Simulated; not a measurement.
**C$_{5}$H$_{15}$NO$_{3}$Ti: single-point calculation**

C$_{5}$H$_{15}$NO$_{3}$Ti (Ti(NMe2)(OMe)3), computed with RKS PBE0-D4/def2-TZVP.

The geometry comes from this level: r2SCAN-D4/def2-SVP.

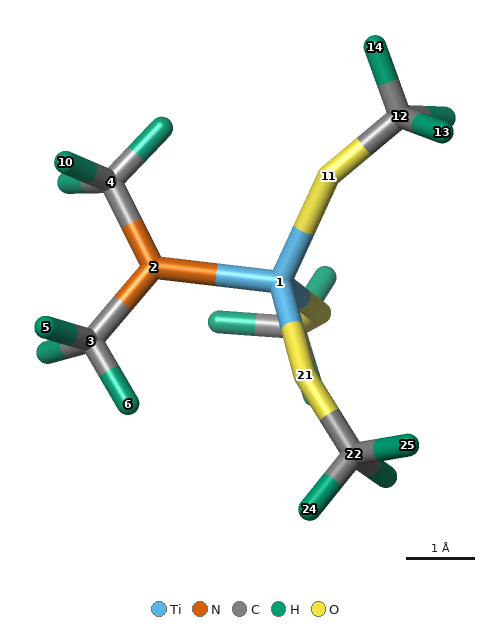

*The structure as given in the input (stick view, seen at a tilt; atoms are numbered from 1 in the order of the input). Sticks mark near contacts.*

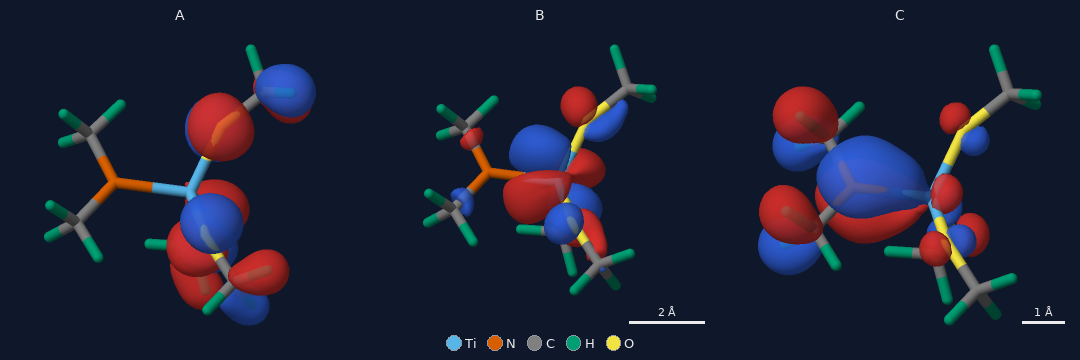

*Three frontier orbitals at ±0.1 Å⁻³ᐟ² (red and blue are the two phases).*

A is the HOMO−1 (−7.47 eV). It lies mainly on O11 (25 %), O16 (20 %) and O21 (20 %). C is the HOMO (−6.21 eV). By Hirshfeld shares it lies mainly on N2 (50 %) and Ti1 (10 %). B is the LUMO (−0.65 eV). Its weight (Hirshfeld) is mainly on Ti1 (70 %). The HOMO–LUMO gap is 5.56 eV between the orbital energies.

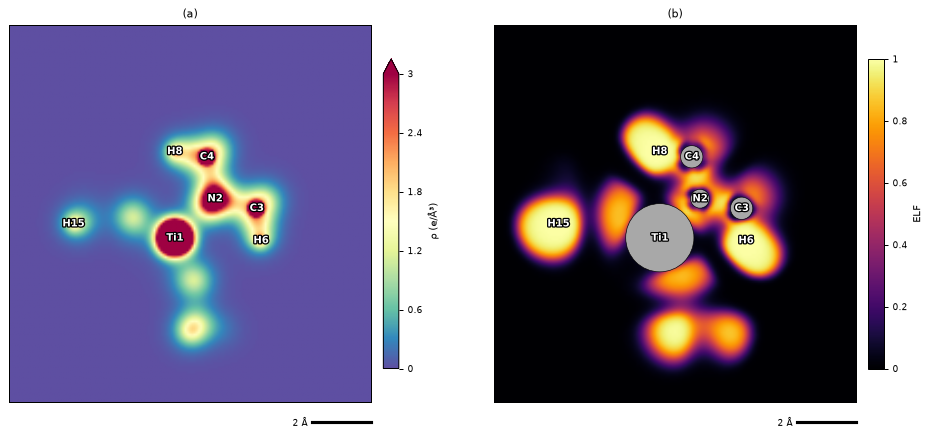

*(a) electron density; (b) electron localisation function on the plane of atoms N2, C3 and H6. Grey discs, where drawn, cover atomic cores.*

Atoms in the plane: Ti, N, C and H. Ti–N (1.89 Å): ρ is about 0.93 e/Å³ halfway; the ELF peaks at about 0.90 in the valence shell of N, 0.6 Å from its nucleus, and is about 0.30 at the midpoint.

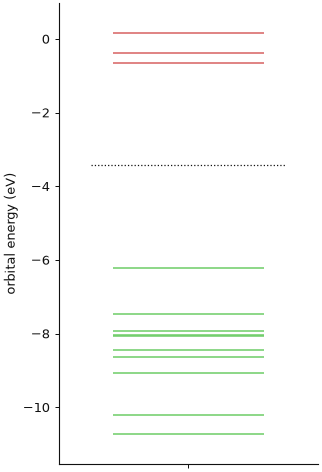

*Orbital energies near the frontier; the dotted line parts filled from empty levels, and levels within 0.02 eV of each other stand side by side.*

Highest filled −6.21 eV, lowest empty −0.65 eV, 5.56 eV apart.

These pictures come from the run below.

### Input
```yaml
crystal:
  periodic: [false, false, false]
  atoms:
    - {symbol: Ti, position_ang: [0.058839, -0.288678, -0.332980]}
    - {symbol: N, position_ang: [-0.012901, -0.028971, 1.538433]}
    - {symbol: C, position_ang: [-1.252373, -0.006403, 2.278601]}
    - {symbol: C, position_ang: [1.164283, 0.130894, 2.358973]}
    - {symbol: H, position_ang: [-1.278119, -0.799548, 3.055208]}
    - {symbol: H, position_ang: [-2.107526, -0.172073, 1.604864]}
    - {symbol: H, position_ang: [-1.407659, 0.961827, 2.798745]}
    - {symbol: H, position_ang: [2.074401, 0.062114, 1.743177]}
    - {symbol: H, position_ang: [1.175607, 1.110076, 2.881670]}
    - {symbol: H, position_ang: [1.225574, -0.654847, 3.141119]}
    - {symbol: O, position_ang: [1.653308, -1.012897, -0.731321]}
    - {symbol: C, position_ang: [2.672965, -1.355772, -1.608323]}
    - {symbol: H, position_ang: [2.427182, -2.273554, -2.175509]}
    - {symbol: H, position_ang: [3.610932, -1.546400, -1.053592]}
    - {symbol: H, position_ang: [2.870603, -0.545615, -2.336629]}
    - {symbol: O, position_ang: [-0.075469, 1.315325, -1.142228]}
    - {symbol: C, position_ang: [-0.171077, 2.684551, -0.919491]}
    - {symbol: H, position_ang: [-0.251847, 2.918771, 0.160417]}
    - {symbol: H, position_ang: [-1.061145, 3.103340, -1.427411]}
    - {symbol: H, position_ang: [0.717483, 3.211755, -1.317434]}
    - {symbol: O, position_ang: [-1.380994, -1.243360, -0.832582]}
    - {symbol: C, position_ang: [-2.435191, -1.364401, -1.731001]}
    - {symbol: H, position_ang: [-2.556793, -0.446789, -2.338825]}
    - {symbol: H, position_ang: [-3.384839, -1.545141, -1.193194]}
    - {symbol: H, position_ang: [-2.275224, -2.214183, -2.420693]}
basis:
  gaussian: {orbitals: def2-TZVP, initial_orbitals: start.molden}
hamiltonian: {xc: pbe0, dispersion: d4}
scf: {omitted_lower_state_checks: [starts]}
output: {orbitals: {seedname: orbitals}}
```

Launch command:
```bash
dft run in.yaml --threads 4 --pin off --events-out ev --progress --plain --max-ram 6963MiB
```

### What the program printed
```
Functional definition: PBE0
  name "PBE0"
  cite "Adamo & Barone, J. Chem. Phys. 110, 6158 (1999) doi:10.1063/1.478522"
  cite "Perdew, Burke & Ernzerhof, Phys. Rev. Lett. 77, 3865 (1996) doi:10.1103/PhysRevLett.77.3865"
  parent pbe
  parameter a = 0.25
  parameter kappa = 0.804
  parameter beta = 0.06672455060314922
  exchange = (1 - a)*pbe_x(kappa = kappa, mu = beta*pi^2/3) + a*exact_x
  correlation = pbe_c(beta = beta)
these checks for a lower state are left out or cut short: starts
2634 factors; their error is unknown
mean field evaluation 1: about -36158.1051 eV, gradient 2.1e2 eV
mean field evaluation 2: about -36164.7748 eV, gradient 6.7e0 eV
mean field evaluation 4: about -36165.0173 eV, gradient 6.2e-1 eV
mean field evaluation 8: about -36165.0178 eV, gradient 2.1e-5 eV
mean field -36165.01784993 eV, -1329.0398924553 hartree, gradient 2.1e-5 eV, S^2 0.000000; 0 other end points of the search recorded, 0 dependent functions left out
reference -36165.01790297 eV, -1329.0398944047 hartree; 49, 49 occupied and 365, 365 virtual orbitals, 2634 factors
Total energy: -36165.54541370 eV, -1329.0592800665 hartree
Checks for a lower state left out: starts
```

### Key numbers

- outcome: converged
- total energy: −36165.5454 eV
- mean-field energy: −36165.0179 eV
- dispersion energy: −0.5275 eV
- SCF solution under orbital rotations: stable
- HOMO: −6.21 eV
- LUMO: −0.65 eV
- hardware: 4 threads of Arm Neoverse V1, 23 GiB of memory available, shared host
- wall time: 20 s (CPU time 75 s)
- peak memory: 1.9 GiB
